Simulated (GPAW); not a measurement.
Two runs on ZrSe2 (P-3m1).

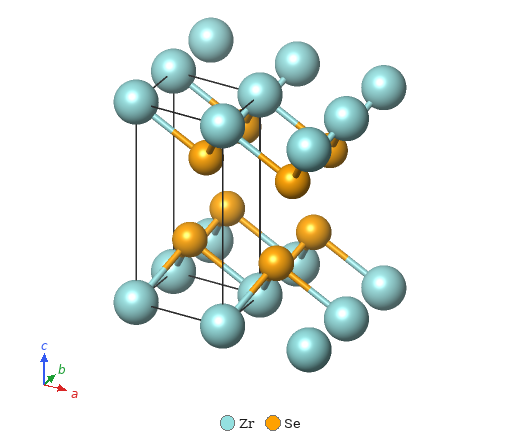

The structure (zirconium light teal, selenium orange). Bonds to atoms that aren't drawn are left out. 2×2×1 cells are drawn. Some periodic images of atoms are drawn too.

The database entry behind the starting cell differs from later determinations by our own check (c about 0.8 % long), so it need not match the best structure at ambient conditions.

```xyz
3
Lattice="3.7980 0.0000 0.0000 -1.8990 3.2892 0.0000 0.0000 0.0000 6.1920" Properties=species:S:1:pos:R:3 pbc="T T T"
Zr    0.0000    0.0000    0.0000
Se    0.0000    2.1928    1.5480
Se    1.8990    1.0964    4.6440
```

The cell and positions come from the Crystallography Open Database and are kept as given unless a step says otherwise.

The first (GPAW, one-shot HSE06 on LDA, PAW, 6×6×4 mesh, static) moved the gap on the mesh from 0.29 eV to 1.25 eV.

**Question.** What gap does the second give (GPAW, G0W0 on LDA, PAW, 6×6×4 mesh, 230 bands, screening to 120 eV, Godby-Needs plasmon pole)?

1.16 eV, that is −0.09 eV from the first. The hybrid holds a fixed share of exchange, while G0W0 computes the screening of this system.

These stock PAW sets were not made for GW; the filled d or f shell of Se lies in the frozen core, which bears on start and correction.

In the G0W0 run levels were corrected at 2 k points alone, so a gap called «on the mesh» is the least over those, and an edge elsewhere would be missed.

Wall times in the study that this comes from, which may hold more runs than are used here (GPAW, ZrSe2, 3 atoms, k-mesh 6×6×4, cutoff 450 eV), all on 4 MPI ranks of Intel Xeon 6975P-C (Granite Rapids), shared host:

| run | level | bands | screening cutoff | frequencies | wall time |
| --- | --- | --- | --- | --- | --- |
| SCF | LDA | – | – | – | 4.4 s |
| states at fixed density | LDA | 506 | – | – | 19 s |
| G0W0 | LDA | 230 | 120 eV | plasmon pole | 4 min |
| hybrid levels | HSE06 on LDA | – | – | – | 3.9 s |

Each time is that of one step. Some steps read the files of earlier runs, which need not all be listed here.

[Paths, hosts, dates, memory and timing lines, banners, echoed tables and standing remarks are left out of the program output.]

[Logs are printed without paths, hosts, clocks, repeated set-up lines and the standing remarks that a program may print on its own settings, such as how far it seeks lower states.]

[Runs of the session that timed out or met a known fault of the program may be left out.]

[Hosts, paths, dates, database ids (printed as entryN), source tags and the programs' standing remarks are cut or masked in the printed files.]
